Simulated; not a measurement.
**Single-point calculation of CH4Si**

- system: CH4Si
- method: RKS BHLYP-D4/def2-TZVPP

The geometry comes from this level: PBE0-D4/def2-TZVP.

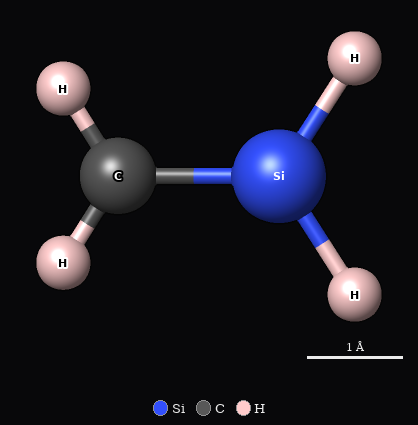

**Figure 1.** The structure as given in the input (ball-and-stick view, seen on its broad side). Bond lengths as drawn: C–H 1.08 Å, C–Si 1.70 Å and H–Si 1.48 Å.

Input file
```yaml
crystal:
  periodic: [false, false, false]
  atoms:
    - {symbol: Si, position_ang: [-1.462746, 0.389190, 0.006069]}
    - {symbol: C, position_ang: [-1.523340, -0.614177, -1.363335]}
    - {symbol: H, position_ang: [-1.391173, -0.144090, 1.382870]}
    - {symbol: H, position_ang: [-1.477416, 1.864493, -0.085231]}
    - {symbol: H, position_ang: [-1.575663, -0.214180, -2.369242]}
    - {symbol: H, position_ang: [-1.512146, -1.695212, -1.287201]}
basis:
  gaussian: {orbitals: def2-TZVPP}
hamiltonian: {xc: {name: BHLYP}, dispersion: d4}
```

Run as:
```bash
dft run in.yaml --threads 4 --pin off --events-out ev --progress --plain --max-ram 9574MiB
```

What the program printed
```
Functional definition: BHLYP
  name "BHLYP"
  cite "Becke, J. Chem. Phys. 98, 1372 (1993) doi:10.1063/1.464304"
  cite "Becke, Phys. Rev. A 38, 3098 (1988) doi:10.1103/PhysRevA.38.3098"
  cite "Lee, Yang & Parr, Phys. Rev. B 37, 785 (1988) doi:10.1103/PhysRevB.37.785"
  parameter a = 0.5
  exchange = (1 - a)*b88_x + a*exact_x
  correlation = lyp_c
767 factors; their error is unknown
mean field evaluation 1: about -8971.8897 eV, gradient 4.9e1 eV
mean field evaluation 2: about -8966.2366 eV, gradient 6.1e1 eV
mean field evaluation 4: about -8977.9320 eV, gradient 1.3e0 eV
mean field evaluation 8: about -8977.9374 eV, gradient 3.4e-2 eV
mean field -8977.98834432 eV, -329.9349861548 hartree, gradient 6.7e-5 eV, S^2 0.000000; 0 other end points of the search recorded, 0 dependent functions left out
reference -8977.98849315 eV, -329.9349916240 hartree; 12, 12 occupied and 117, 117 virtual orbitals, 767 factors
Total energy: -8978.08822026 eV, -329.9386565276 hartree
```

Summary

```csv
quantity,value
outcome,converged
total energy,−8978.0882 eV
mean-field energy,−8977.9885 eV
dispersion energy,−0.0997 eV
SCF solution under orbital rotations,stable
hardware,"4 threads of Arm Neoverse V2, 23 GiB of memory available, shared host"
wall time,0.55 s (CPU time 1.8 s)
peak memory,0.51 GiB
```
